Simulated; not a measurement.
# Density of states of CsPbBr₃

CsPbBr₃, triclinic, space group P1 (No. 1), a = 10.167 Å, b = 10.167 Å, c = 10.167 Å, α = 109.5°, β = 109.5° and γ = 109.5°. Computed with PBEsol (a plane-wave cutoff of 420 eV and 4 × 4 × 4 k-points). The curves are smoothed (Gaussian, σ = 0.27 eV). Zero is the top of the valence band. Much of the empty weight without a curve is what the projection leaves unassigned; part of that should be Cs 5d, which it lacks.

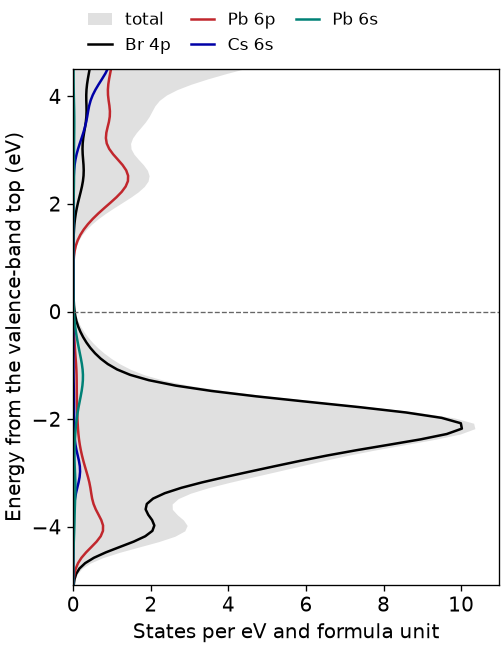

## Read from the plot

1. What are the highest filled states made of?
2. Where in the plot is the highest peak of filled states, and what makes it?
3. What are the lowest empty states made of?

## Answers

1. Mainly Br 4p (68 %) with Pb 6s (23 %), counted over the uppermost 1 eV.
2. Near −2.2 eV; almost purely Br 4p (97 %).
3. Mostly Pb 6p (74 %) with Br 4p (12 %), counted over 1.5 eV from the edge.

PBEsol as a rule gives too small a gap. Spin–orbit coupling is left out. It splits the 6p states of Pb by over 1 eV, which narrows such gaps, often by several tenths of an eV. The structure is taken as given: this run doesn't tell whether it is the form that the compound takes at room conditions.

Run time: 3.2 min on 4 threads of AMD EPYC 9R14 (Zen 4), shared host (SCF, states at listed k-points and DOS, PBEsol, CsPbBr3, 20 atoms, k-mesh 4×4×4, cutoff 420 eV).
